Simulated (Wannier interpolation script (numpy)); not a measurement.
# Spin Hall conductivity of Ir

Iridium (Ir) (space group Fm3̄m, No. 225), with a = 3.831 Å. PBE with spin–orbit coupling in Quantum ESPRESSO, Wannier interpolation from 5 × 5 × 5 to 140 × 140 × 140 k-points, with Fermi occupations at 100 K. Here σ^z_xy means spin along z carried along x by a field along y, in units of (ħ/e) S/cm; papers that use ħ/2e print twice the number. In this cubic crystal one number holds for every such set of perpendicular axes, up to the sign.

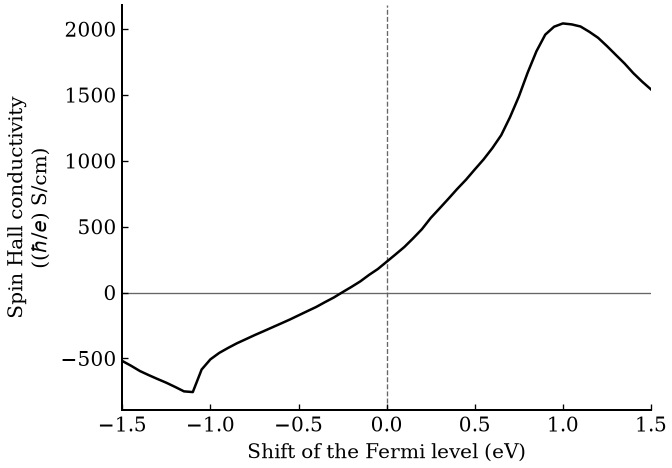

**What spin Hall conductivity does the plot give for the neutral crystal?** 234 (ħ/e) S/cm.

**Does the sign change within the plot, and where?** Yes, at about −0.25 eV.

**Would a small change of filling matter?** Yes: within ±0.1 eV the value runs from 134 to 345 (ħ/e) S/cm.

Other potentials or Wannier functions can move such values by a tenth or more. Small kinks in the curve can come from the finite mesh. The bands are held fixed while the Fermi level moves. The sum holds the intrinsic contribution only, without scattering.

Values given without a source come from calculations.

Measured cost of this study's runs, whether or not they are used above (PBE, spin-orbit, Ir, 1 atom, cutoff 693.9 eV), on shared hosts:

| program | run | k-mesh | hardware | wall time |
| --- | --- | --- | --- | --- |
| Quantum ESPRESSO's pw.x | SCF | 8×8×8 | 4 MPI ranks of Arm Neoverse V1 | 5 s |
| Quantum ESPRESSO's pw.x | states at fixed density | 5×5×5 | 4 MPI ranks of Arm Neoverse V1 | 36 s |
| Wannier interpolation script | sums over meshes up to 140×140×140 | 5×5×5 | 4 threads of Arm Neoverse V1 | 31 s |

Each time is that of one step. Some steps read the files of earlier runs, which need not all be listed here.
